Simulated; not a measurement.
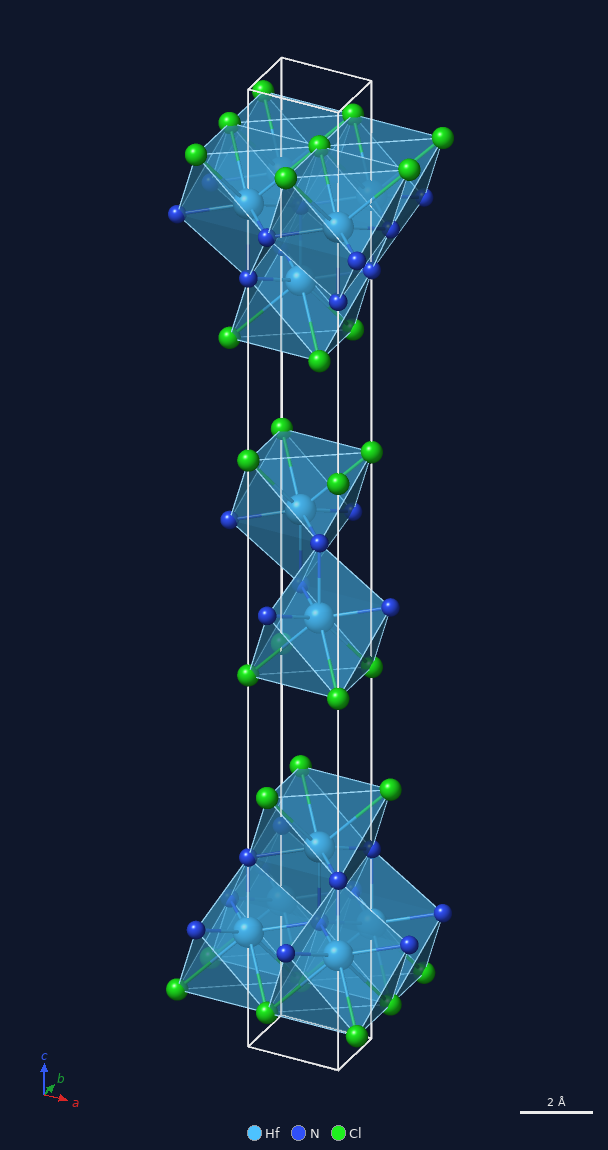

View slightly off an axis, drawn as a polyhedral model. The frame is the conventional unit cell; atoms at its boundary are shown with their periodic copies. Some neighbours outside the box are added.

HfNCl, space group R-3m (No. 166), a = 3.565 Å, b = 3.565 Å, c = 27.677 Å, α = 90.00°, β = 90.00°, γ = 120.00°. The structure was taken from a structure listed in the Materials Project. Earlier steps of the study, as a rule a relaxation of our own, may have changed the cell and positions, so they can lie some per cent off the listed ones. The program was used for an electronic-structure calculation on it.

This one geometry was computed with an electronic-structure code (DFT, plane waves, PAW) at six levels of theory: PBE, r2SCAN, HSE06, dielectric-dependent PBE0 (fraction 1/eps_inf of PBE), PBE with spin-orbit coupling and r2SCAN0.

**Which level gives the highest pressure at this volume, and what does that say about its equilibrium volume?**

Highest: PBE (3.7 GPa) and PBE with spin-orbit coupling (3.5 GPa), which points to the largest equilibrium volume. Lowest, with the smallest volume: r2SCAN0 (0.1 GPa). Levels within 0.5 GPa of each other can't be told apart.

**How does the band gap change with the level of theory?**

PBE with spin-orbit coupling: a gap of 2.17 eV, indirect; PBE: a gap of 2.19 eV, indirect; r2SCAN: a gap of 2.49 eV, indirect; HSE06: a gap of 3.20 eV, indirect; dielectric-dependent PBE0 (fraction 1/eps_inf of PBE): a gap of 3.52 eV, indirect; r2SCAN0: a gap of 4.15 eV, indirect.

**Collect the results in a table.**

| level | cutoff (eV) | k-mesh of the run's cell | gap (eV) | pressure (GPa) |
| --- | --- | --- | --- | --- |
| PBE | 420 | 8×8×8 | 2.19 | 3.7 |
| r2SCAN | 500 | 8×8×8 | 2.49 | 1.2 |
| HSE06 | 420 | 6×6×6 | 3.20 | 1.3 |
| dielectric-dependent PBE0 (fraction 1/eps_inf of PBE) | 420 | 6×6×6 | 3.52 | 1.8 |
| PBE with spin-orbit coupling | 420 | 8×8×8 | 2.17 | 3.5 |
| r2SCAN0 | 500 | 6×6×6 | 4.15 | 0.1 |

Gaps are taken on the k-mesh or band path of each run.

Timing: 6 timed runs behind this (inputs of 6 atoms) took 6.1 s to 7.1 min of wall time each (median 3.1 min), on 4 threads of Arm Neoverse V1. Among them: PBE band structure, 6.1 s; r2SCAN single point, 14 s; HSE06 single point, 5.4 min; r2SCAN0 single point, 7.1 min. Launch command: `dft run input.yaml --threads 4 --pin off --max-ram 5529MiB --backend cpu --events-out ev --progress --plain --runs-dir out`. This isn't a like-for-like benchmark. The hosts were shared, so the times are rough. The program was a development build.
